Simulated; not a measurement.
# Charge state +1 of Tl_Al in AlN (F-43m)

Wanted: the geometry of Tl_Al at charge +1 in AlN (F-43m), and the states that it brings. We take a cell of 54 host atoms with 1 Al taken out and 1 Tl put in.

Method: plane-wave PAW DFT, r2SCAN; relaxation and single points of a defect supercell at fixed charge in a uniform background.

### 1. Set-up

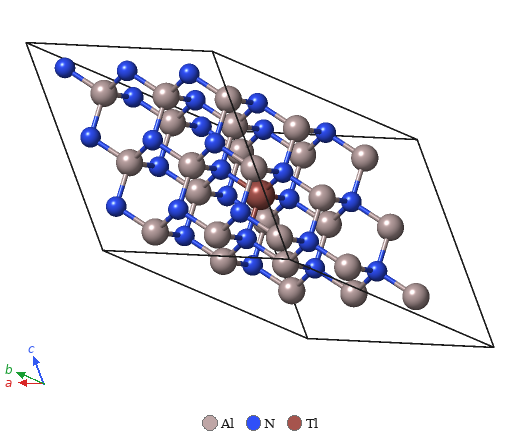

The cell as given, from a free direction (aluminium light grey, nitrogen blue, thallium brown).

The cell holds 54 atoms: 26 Al, 27 N and 1 Tl. Its edges and angles: a = 9.269 Å, b = 9.269 Å, c = 9.269 Å, α = 60.0°, β = 60.0°, γ = 60.0°. It derives from AlN (space group F-43m). Nearest the centre at fractional (0.333, 0.667, 0.667): Tl35 at 0.00 Å, N34 at 1.89 Å, N30 at 1.89 Å, N18 at 1.89 Å, N36 at 1.89 Å, Al23 at 3.09 Å, Al31 at 3.09 Å, Al5 at 3.09 Å. The cell carries charge +1.

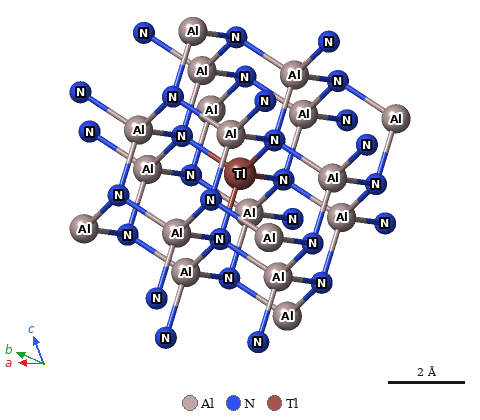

The atoms within 5 Å of the centre.

Coordinates:

```xyz
54
Lattice="0.0000 6.5542 6.5542 6.5542 0.0000 6.5542 6.5542 6.5542 0.0000" Properties=species:S:1:pos:R:3 pbc="T T T"
Al    0.0000    0.0000    0.0000
N     1.0924    1.0924    1.0924
Al    2.1847    2.1847    0.0000
N     3.2771    3.2771    1.0924
Al    4.3695    4.3695    0.0000
N     5.4618    5.4618    1.0924
Al    2.1847    0.0000    2.1847
N     3.2771    1.0924    3.2771
Al    4.3695    2.1847    2.1847
N     5.4618    3.2771    3.2771
Al    6.5542    4.3695    2.1847
N     7.6466    5.4618    3.2771
Al    4.3695    0.0000    4.3695
N     5.4618    1.0924    5.4618
Al    6.5542    2.1847    4.3695
N     7.6466    3.2771    5.4618
Al    8.7389    4.3695    4.3695
N     9.8313    5.4618    5.4618
Al    0.0000    2.1847    2.1847
N     1.0924    3.2771    3.2771
Al    2.1847    4.3695    2.1847
N     3.2771    5.4618    3.2771
Al    4.3695    6.5542    2.1847
N     5.4618    7.6466    3.2771
Al    2.1847    2.1847    4.3695
N     3.2771    3.2771    5.4618
Al    4.3695    4.3695    4.3695
N     5.4618    5.4618    5.4618
Al    6.5542    6.5542    4.3695
N     7.6466    7.6466    5.4618
Al    4.3695    2.1847    6.5542
N     5.4618    3.2771    7.6466
Al    6.5542    4.3695    6.5542
N     7.6466    5.4618    7.6466
Tl    8.7389    6.5542    6.5542
N     9.8313    7.6466    7.6466
Al    0.0000    4.3695    4.3695
N     1.0924    5.4618    5.4618
Al    2.1847    6.5542    4.3695
N     3.2771    7.6466    5.4618
Al    4.3695    8.7389    4.3695
N     5.4618    9.8313    5.4618
Al    2.1847    4.3695    6.5542
N     3.2771    5.4618    7.6466
Al    4.3695    6.5542    6.5542
N     5.4618    7.6466    7.6466
Al    6.5542    8.7389    6.5542
N     7.6466    9.8313    7.6466
Al    4.3695    4.3695    8.7389
N     5.4618    5.4618    9.8313
Al    6.5542    6.5542    8.7389
N     7.6466    7.6466    9.8313
Al    8.7389    8.7389    8.7389
N     9.8313    9.8313    9.8313
```

The host's dielectric constants go in as inputs: 4.64 for the electrons alone, 8.51 with the ions, computed on the host (DFPT, PBEsol, on the r2SCAN cell), and a cell off the functional's own equilibrium shifts the ionic part.

The cell's shortest repeat is 9.3 Å.

The total moment is held at 3 μB.

### 2. Geometry, r2SCAN

Each atom starts 0.05 Å or so off its site in a random direction: a symmetric start keeps its symmetry, and would miss off-centre moves and Jahn–Teller distortions. Forces are taken at one point at (¼, ¼, ¼). The cell holds 1 electron fewer than the neutral one, with a uniform background that keeps it neutral on the whole. The moment is locked at 3 μB to get this spin state; other moments, where tried, are runs of their own.

Input file qp1_M3.relax/input.yaml:

```yaml
crystal:
  lattice:
    - [0.0, 6.55418986, 6.55418986]
    - [6.55418986, 0.0, 6.55418986]
    - [6.55418986, 6.55418986, 0.0]
  atoms:
    - { symbol: Al, position: [0.0, 0.0, 0.0] }
    - { symbol: "N", position: [0.08333333, 0.08333333, 0.08333333] }
    - { symbol: Al, position: [0.0, 0.0, 0.33333333] }
    - { symbol: "N", position: [0.08333333, 0.08333333, 0.41666667] }
    - { symbol: Al, position: [0.0, 0.0, 0.66666667] }
    - { symbol: "N", position: [0.08333333, 0.08333333, 0.75] }
    - { symbol: Al, position: [0.0, 0.33333333, 0.0] }
    - { symbol: "N", position: [0.08333333, 0.41666667, 0.08333333] }
    - { symbol: Al, position: [0.0, 0.33333333, 0.33333333] }
    - { symbol: "N", position: [0.08333333, 0.41666667, 0.41666667] }
    - { symbol: Al, position: [0.0, 0.33333333, 0.66666667] }
    - { symbol: "N", position: [0.08333333, 0.41666667, 0.75] }
    - { symbol: Al, position: [0.0, 0.66666667, 0.0] }
    - { symbol: "N", position: [0.08333333, 0.75, 0.08333333] }
    - { symbol: Al, position: [0.0, 0.66666667, 0.33333333] }
    - { symbol: "N", position: [0.08333333, 0.75, 0.41666667] }
    - { symbol: Al, position: [0.0, 0.66666667, 0.66666667] }
    - { symbol: "N", position: [0.08333333, 0.75, 0.75] }
    - { symbol: Al, position: [0.33333333, 0.0, 0.0] }
    - { symbol: "N", position: [0.41666667, 0.08333333, 0.08333333] }
    - { symbol: Al, position: [0.33333333, 0.0, 0.33333333] }
    - { symbol: "N", position: [0.41666667, 0.08333333, 0.41666667] }
    - { symbol: Al, position: [0.33333333, 0.0, 0.66666667] }
    - { symbol: "N", position: [0.41666667, 0.08333333, 0.75] }
    - { symbol: Al, position: [0.33333333, 0.33333333, 0.0] }
    - { symbol: "N", position: [0.41666667, 0.41666667, 0.08333333] }
    - { symbol: Al, position: [0.33333333, 0.33333333, 0.33333333] }
    - { symbol: "N", position: [0.41666667, 0.41666667, 0.41666667] }
    - { symbol: Al, position: [0.33333333, 0.33333333, 0.66666667] }
    - { symbol: "N", position: [0.41666667, 0.41666667, 0.75] }
    - { symbol: Al, position: [0.33333333, 0.66666667, 0.0] }
    - { symbol: "N", position: [0.41666667, 0.75, 0.08333333] }
    - { symbol: Al, position: [0.33333333, 0.66666667, 0.33333333] }
    - { symbol: "N", position: [0.41666667, 0.75, 0.41666667] }
    - { symbol: Tl, position: [0.33333333, 0.66666667, 0.66666667] }
    - { symbol: "N", position: [0.41666667, 0.75, 0.75] }
    - { symbol: Al, position: [0.66666667, 0.0, 0.0] }
    - { symbol: "N", position: [0.75, 0.08333333, 0.08333333] }
    - { symbol: Al, position: [0.66666667, 0.0, 0.33333333] }
    - { symbol: "N", position: [0.75, 0.08333333, 0.41666667] }
    - { symbol: Al, position: [0.66666667, 0.0, 0.66666667] }
    - { symbol: "N", position: [0.75, 0.08333333, 0.75] }
    - { symbol: Al, position: [0.66666667, 0.33333333, 0.0] }
    - { symbol: "N", position: [0.75, 0.41666667, 0.08333333] }
    - { symbol: Al, position: [0.66666667, 0.33333333, 0.33333333] }
    - { symbol: "N", position: [0.75, 0.41666667, 0.41666667] }
    - { symbol: Al, position: [0.66666667, 0.33333333, 0.66666667] }
    - { symbol: "N", position: [0.75, 0.41666667, 0.75] }
    - { symbol: Al, position: [0.66666667, 0.66666667, 0.0] }
    - { symbol: "N", position: [0.75, 0.75, 0.08333333] }
    - { symbol: Al, position: [0.66666667, 0.66666667, 0.33333333] }
    - { symbol: "N", position: [0.75, 0.75, 0.41666667] }
    - { symbol: Al, position: [0.66666667, 0.66666667, 0.66666667] }
    - { symbol: "N", position: [0.75, 0.75, 0.75] }
  host:
    repeats: [3, 3, 3]
    atoms:
      - { symbol: Al, position: [0.0, 0.0, 0.0] }
      - { symbol: "N", position: [0.25, 0.25, 0.25] }
total_charge: 1
basis:
  ecutwfc: 500
  xc_grid: 2
hamiltonian:
  xc: r2scan
  pseudopotentials: { kind: paw, paw: { folder: soft_1 } }
kpoints:
  mp_grid: { grid: [1, 1, 1], shift: [0.25, 0.25, 0.25] }
magnetization:
  spin_polarized: true
  initial_magnetization: 3
  spin_locking: { lock_magnetization: hard }
scf:
  occupations: { method: fixed }
  max_iter: 80
output:
  forces: true
  charged_corrections:
    epsilon: 4.64
    static_epsilon: 8.51
    defect_position: [0.333333, 0.666667, 0.666667]
relax:
  f_tol: 0.02
  max_steps: 80
  random_displacement: { amplitude: 0.05, seed: 3813 }
checkpoint:
  write: "../qp1_M3.relax.run"
  compress: false
  write_wavefunctions: true
  write_every: 100000
```

Launch:

```bash
$ dft run input.yaml --threads 4 --pin off --max-ram 7536MiB --backend cpu --events-out ev --progress --plain --runs-dir out
```

Numbers of over 12 decimals in the logs are rounded to 6 here.

Log:

```text
[... repeated set-up lines and file paths are left out, and long positions are rounded to six places ...]
Warning: This run holds its total moment fixed (magnetization.spin_locking.lock_magnetization: hard) and mixes its density by anderson or broyden (scf.mixing.algorithm, typed or taken by auto). [...]
Engine: dft, x86_64-unknown-linux-gnu
Pseudopotentials: kind: paw
Pseudopotential: Al, paw, valence charge 3, recommended cutoff 500 eV (meta_gga), soft_1/Al.paw
Pseudopotential: N, paw, valence charge 5, recommended cutoff 500 eV (meta_gga), soft_1/N.paw
Pseudopotential: Tl, paw, valence charge 13, recommended cutoff 500 eV (meta_gga), soft_1/Tl.paw
Functional definition: r2SCAN
  parameter k0 = 0.174
  parameter k1 = 0.065
  parameter a1 = 4.9479
  exchange = r2scan_x(k0 = k0, k1 = k1, a1 = a1)
  correlation = r2scan_c
Crystal: 54 atoms, lattice volume = 563.102 Å³
Basis set: ecut = 500 eV, 14331 PW (Γ), exchange–correlation on 144×144×144 points (8 copies of the dense FFT grid, shifted against one another)
Bands: 168, of which v1, the nominal top of the filled ones, is band 113 counted from 1 (112 counted from 0)
Symmetry: 1 space group operations
k-points: 1
Non-local potential: Al, projectors of the file, l = 0: 2, l = 1: 2, l = 2: 1
Non-local potential: N, projectors of the file, l = 0: 2, l = 1: 2, l = 2: 1
Non-local potential: Tl, projectors of the file, l = 0: 2, l = 1: 2, l = 2: 2, l = 3: 1
PAW form: soft (Blöchl's): semilocal exchange-correlation on the pseudo side does not see the compensation charge
PAW frozen core: Al, regenerated for the run's functional (the file was generated under x = pbe(κ = 0.804, μ = 0.219515), c = pbe(β = 0.066725))
PAW frozen core: N, regenerated for the run's functional (the file was generated under x = pbe(κ = 0.804, μ = 0.219515), c = pbe(β = 0.066725))
PAW frozen core: Tl, regenerated for the run's functional (the file was generated under x = pbe(κ = 0.804, μ = 0.219515), c = pbe(β = 0.066725))
PAW one-centre angular grid: Al, 302 points (default); XC on 160 Gauss nodes
PAW one-centre angular grid: N, 302 points (default); XC on 160 Gauss nodes
PAW one-centre angular grid: Tl, 590 points (default); XC on 160 Gauss nodes
Initial density: superposition of atomic densities (chi_scale 0.1, normalization cell, long waves kept (reshape's long-wave potential 0.26 eV rms))
Starting moments: Σ|m| = 3 μB on 54 of 54 sites
Initial wavefunctions: pseudopotential atomic-orbital guess
Functional: x = r2scan, c = r2scan; τ floored in thin density (d = 2e-4 eV/Å³)
SCF iter   1: F=—  HF=-36006.519264 eV  |F-HF|=—  |Δ(HF+E_count)|=         —  Δρ=7.00e-2 (↑7.00e-2 ↓6.69e-2)  dr2=1.33e2  dr2_τ=3.70e0  dr2_m=1.07e-1  M=3.000 μB ∫|m|=3.000 μB  β_m=1.20  ethr=3.10e-3  ⟨swp⟩=5.0  Hψ=1162  notcnv=0  defer=102
preconditioner: auto → Resta (q_TF=auto, 2.341 Å⁻¹)  ε∞=3.3  [insulator: Δε(μ)=0.136 eV  Ē_g=15.425 eV  n_scr=112 (ndim 8)  ℏωp=23.5 eV  f_vac=0.000  ε∞_Penn≈3.3]
spin=Collinear: Resta preconditioning applied to the charge; magnetization (m = ρ↑ − ρ↓) channel mixes plain (no charge-response kernel on spin).
SCF iter   2: F=—  HF=-35980.286512 eV  |F-HF|=—  |Δ(HF+E_count)|=    2.62e1  Δρ=3.78e-2 (↑3.57e-2 ↓3.78e-2)  dr2=3.64e1  dr2_τ=3.44e-1  dr2_m=3.22e-1  M=3.000 μB ∫|m|=3.137 μB  β_m=1.20  ethr=3.10e-3  ⟨swp⟩=3.0  Hψ=593  notcnv=0  defer=106  κ⁻¹=1.0e0(r=1)
SCF iter   3: F=—  HF=-35975.731124 eV  |F-HF|=—  |Δ(HF+E_count)|=    4.56e0  Δρ=1.92e-2 (↑1.92e-2 ↓1.86e-2)  dr2=5.71e0  dr2_τ=8.33e-2  dr2_m=9.50e-2  M=3.000 μB ∫|m|=3.137 μB  β_m=1.20  ethr=3.10e-3  ⟨swp⟩=3.0  Hψ=480  notcnv=0  defer=106  κ⁻¹=1.5e-1(r=2)
SCF iter   4: F=—  HF=-35976.416621 eV  |F-HF|=—  |Δ(HF+E_count)|=   6.85e-1  Δρ=1.36e-2 (↑1.29e-2 ↓1.36e-2)  dr2=2.34e0  dr2_τ=3.50e-2  dr2_m=3.31e-2  M=3.000 μB ∫|m|=3.087 μB  β_m=1.20  ethr=2.54e-3  ⟨swp⟩=3.0  Hψ=548  notcnv=0  defer=106  κ⁻¹=1.3e-2(r=3)
SCF iter   5: F=—  HF=-35976.534288 eV  |F-HF|=—  |Δ(HF+E_count)|=   1.18e-1  Δρ=8.74e-3 (↑8.00e-3 ↓8.74e-3)  dr2=8.69e-1  dr2_τ=1.84e-2  dr2_m=2.27e-2  M=3.000 μB ∫|m|=3.103 μB  β_m=1.20  ethr=1.04e-3  ⟨swp⟩=2.0  Hψ=358  notcnv=0  defer=106  κ⁻¹=1.3e-2(r=4)
SCF iter   6: F=—  HF=-35976.627764 eV  |F-HF|=—  |Δ(HF+E_count)|=   9.35e-2  Δρ=4.11e-3 (↑2.43e-3 ↓4.11e-3)  dr2=2.55e-1  dr2_τ=4.23e-3  dr2_m=1.34e-2  M=3.000 μB ∫|m|=3.090 μB  β_m=1.20  ethr=3.86e-4  ⟨swp⟩=2.0  Hψ=357  notcnv=0  defer=106  κ⁻¹=1.6e-3(r=5)
SCF iter   7: F=—  HF=-35976.630161 eV  |F-HF|=—  |Δ(HF+E_count)|=   2.40e-3  Δρ=9.19e-4 (↑8.06e-4 ↓9.19e-4)  dr2=9.96e-3  dr2_τ=2.47e-4  dr2_m=5.98e-4  M=3.000 μB ∫|m|=3.069 μB  β_m=1.20  ethr=1.13e-4  ⟨swp⟩=2.0  Hψ=437  notcnv=0  defer=107  κ⁻¹=2.0e-4(r=6)
SCF iter   8: F=—  HF=-35976.631937 eV  |F-HF|=—  |Δ(HF+E_count)|=   1.78e-3  Δρ=5.94e-4 (↑5.94e-4 ↓5.92e-4)  dr2=4.48e-3  dr2_τ=7.35e-5  dr2_m=2.72e-5  M=3.000 μB ∫|m|=3.071 μB  β_m=1.20  ethr=4.43e-6  ⟨swp⟩=2.0  Hψ=510  notcnv=0  defer=107  κ⁻¹=2.3e-5(r=7)
SCF iter   9: F=—  HF=-35976.632791 eV  |F-HF|=—  |Δ(HF+E_count)|=   8.54e-4  Δρ=2.99e-4 (↑2.75e-4 ↓2.99e-4)  dr2=1.14e-3  dr2_τ=1.75e-5  dr2_m=1.84e-5  M=3.000 μB ∫|m|=3.072 μB  β_m=1.20  ethr=1.99e-6  ⟨swp⟩=2.0  Hψ=467  notcnv=0  defer=107  κ⁻¹=5.8e-6(r=8)
[...]
relax step   7: F+E_penalty+E_count = -35983.88182372 eV  Δ(F+E_penalty+E_count) = -6.704e-3 eV  max|allowed force component| = 2.233e-2 eV/Å  Δτ_max = 0.0312 Å  (9 SCF iters, accepted)
[...]
relax step   8: F+E_penalty+E_count = -35983.88224621 eV  Δ(F+E_penalty+E_count) = -4.225e-4 eV  max|allowed force component| = 7.852e-3 eV/Å  Δτ_max = 0.0111 Å  (8 SCF iters, accepted)
NSCF: frozen V_eff on 1 k-points
the band table was solved once a step of the walk had ended and its energy, with any forces and stress, was formed, with the checks that follow a solve (1885 applications of the Hamiltonian). They found nothing against the state; [...]
iter 1 solved again at ethr=2.89e-11 eV; its pass at ethr=3.10e-3 eV (dr2=6.49e-8 eV) is discarded
SCF iter   1: F=—  HF=-35983.882246 eV  |F-HF|=—  |Δ(HF+E_count)|=         —  Δρ=2.09e-6 (↑2.04e-6 ↓2.09e-6)  dr2=6.49e-8  dr2_τ=6.79e-10  dr2_m=3.60e-10  M=3.000 μB ∫|m|=3.237 μB  β_m=1.20  ethr=2.89e-11  ⟨swp⟩=1.0  Hψ=940  notcnv=0
SCF iter   2: F=-35983.882246 eV  HF=-35983.882246 eV  |F-HF|=2.32e-8  |Δ(HF+E_count)|=   2.16e-8  Δρ=1.51e-6 (↑1.51e-6 ↓1.51e-6)  dr2=3.46e-8  dr2_τ=3.09e-10  dr2_m=3.67e-11  M=3.000 μB ∫|m|=3.237 μB  ethr=2.89e-11  ⟨swp⟩=3.0  Hψ=734  notcnv=0
SCF 9 converged in 2 iterations: F = -35983.882246 eV  dr2 = 3.46e-8
NSCF: frozen V_eff on 1 k-points
the band table was solved once a step of the walk had ended and its energy, with any forces and stress, was formed, with the checks that follow a solve (1300 applications of the Hamiltonian). They found nothing against the state; [...]
SCF converged after 2 iterations
Stability not checked: this state was not tested for a lower state beside it, because the mixer in use, unlike msr1, does not test its closes by its own steps (another_mixer; see scf.mixing.algorithm and scf.lower_state_search)
Magnetization: 3.0000 μB (114.0000 up, 111.0000 down)
Absolute magnetization: 3.2423 μB (∫|ρ↑−ρ↓|, with the PAW one-centre terms)
Spin contamination: 0.0199 ħ² per cell (⟨S²⟩ above its minimum at these occupations)
Per-site moments (μB) at R_I (Å): [(-3.136946719908856e-5, 0.779744), (0.00067885, 0.778393), (6.666316509685175e-5, 0.778337), [... 51 left out ...]
Free energy (F): -35983.882246 eV
Harris-Foulkes:  -35983.882246 eV  (|F-HF|=2.32e-8)
Internal energy: -35983.882246 eV  (E = F + TS)
E sigma→0 (E₀):  -35983.882246 eV
Fermi energy:    9.000740 (↑ 9.813645, ↓ 7.317645) eV
--- Per-component energies (eV) ---
  E_band       = 355.835110
  E_kinetic    = 4507.519937
  E_local      = -6594.702134  (includes V_loc(G=0)·N_el)
  E_nonlocal   = 1488.877128
  E_hartree    = 2481.447925
  E_xc         = -2730.386111
  E_vxc        = -3272.803785  (∫ρ·V_xc dr)
  E_paw        = -26075.476547  (= ΣΔE_a)
  E_vpaw       = -912.657807  (= ΣTr[D̂ρ^β])
  E_aug_tail   = -0.000165  (compensation charges beyond the density's cutoff)
  E_vtau       = 176.705605  (kinetic-family band-sum trace: ∫τ·v_τ [+ j·A + Jᵃ·Aᵃ] dr)
  E_ewald      = -9059.840773
  E_core_change = -1.321507  (= ΣΔE_core)
  E_smearing   = -0.000000  (= −TS)
  E_closure    = 0.000000  (closes the sum)
  E_deformation_potential = 17.568755  (in the stress; not in F)
  Σ components = -35983.882246   (vs F -35983.882246, Δ=0.00e0)
--- Forces (eV/Å), atoms counted from 1 ---
  atom   1  Al    -0.00268955    -0.00138979    -0.00121788
  atom   2  N     -0.00328301    -0.00295049    -0.00301455
  [... 2 atoms left out ...]
  atom   5  Al    -0.00319890     0.00583653     0.00254235
  [... 7 atoms left out ...]
  atom  13  Al    -0.00151926     0.00159591     0.00481875
  [... 4 atoms left out ...]
  atom  18  N      0.00018877    -0.00053831     0.00114763
  [... 4 atoms left out ...]
  atom  23  Al    -0.00410148    -0.00470754    -0.00466706
  [... 6 atoms left out ...]
  atom  30  N      0.00288625    -0.00702191     0.00723113
  atom  31  Al    -0.00120270    -0.00470652    -0.00362952
  [... 2 atoms left out ...]
  atom  34  N      0.00324505     0.00433093    -0.00541745
  atom  35  Tl    -0.00047925    -0.00765024    -0.00251504
  atom  36  N      0.00571733     0.00476777     0.00686922
  [... 16 atoms left out ...]
  atom  53  Al    -0.00011195    -0.00317995    -0.00278240
  [... 1 atom left out ...]
  max |Σ_I F_I| component: 3.43e-2 eV/Å
--- Charged-cell corrections in eV (Makov–Payne, q = +1.000 e, ε = 8.510) ---
  F (periodic)     = -35983.882246  (uncorrected; the corrections below are reported, never added to it)
  E_corr1          = +0.295917  (monopole, q²α_M/2εL)
  F Makov-Payne    = -35983.586329  (F + E_corr1; no measured alignment; for a localised charge, not one spread in a band: unchecked)
  no potential alignment in this run, which stands beside a crystal: run the host's input off dft write-host-input, and read the two finished runs by dft place-levels (neither reads a slab, a wire or a sheet, whose cell leaves a vacuum)
--- Band table (eV) ---
  k-point 0 ↑: bands = ["-8.7854", "-8.0001", "-7.9625", "-7.9613", [... 160 left out ...] "18.6759", "19.0145", "19.0292", "19.0300"]
  k-point 0 ↓: bands = ["-8.5598", "-7.8282", "-7.4265", "-7.4264", [... 160 left out ...] "18.7241", "19.0516", "19.0756", "19.0764"]
--- Relaxed structure (8 steps of the walk, 7 accepted, 0 SCFs on fresh bases) ---
  F+E_penalty+E_count = -35983.88224621 eV   max|allowed force component| = 7.852e-3 eV/Å
  atoms:
    - { symbol: Al, position: [0.000159, 0.000526, 0.000643] }
    - { symbol: N, position: [0.084052, 0.083873, 0.083985] }
    [... 2 atoms left out ...]
    - { symbol: Al, position: [-0.004242, 0.010762, 0.664782] }
    [... 7 atoms left out ...]
    - { symbol: Al, position: [-0.004223, 0.664660, 0.010869] }
    [... 4 atoms left out ...]
    - { symbol: N, position: [0.026890, 0.770282, 0.770403] }
    [... 4 atoms left out ...]
    - { symbol: Al, position: [0.333798, 0.003483, 0.667069] }
    [... 6 atoms left out ...]
    - { symbol: N, position: [0.437211, 0.359713, 0.770591] }
    - { symbol: Al, position: [0.333803, 0.666935, 0.003594] }
    [... 2 atoms left out ...]
    - { symbol: N, position: [0.437197, 0.770439, 0.359893] }
    - { symbol: Tl, position: [0.332226, 0.665162, 0.665359] }
    - { symbol: N, position: [0.427877, 0.761020, 0.761150] }
    [... 16 atoms left out ...]
    - { symbol: Al, position: [0.670330, 0.666936, 0.667052] }
    [... 1 atom left out ...]
```

It took 3 min on 4 threads of Intel Xeon Platinum 8259CL at 2.50GHz (Skylake/Cascade Lake), shared host; peak memory 1.9 GiB; 11 min of CPU time.

(Part 1 of 2 ends here.)

[Logs are printed without paths, hosts, clocks, repeated set-up lines and the standing remarks that a program may print on its own settings, such as how far it seeks lower states.]

[Hosts, paths, dates, database ids (printed as entryN), source tags and the programs' standing remarks are cut or masked in the printed files.]

[A defect's name tells the site on which it was built; relaxed atoms can leave that site.]

[For some hosts the program warned that the k-mesh of the response run may be too coarse for force constants and the static dielectric constant; such warnings are not shown here.]
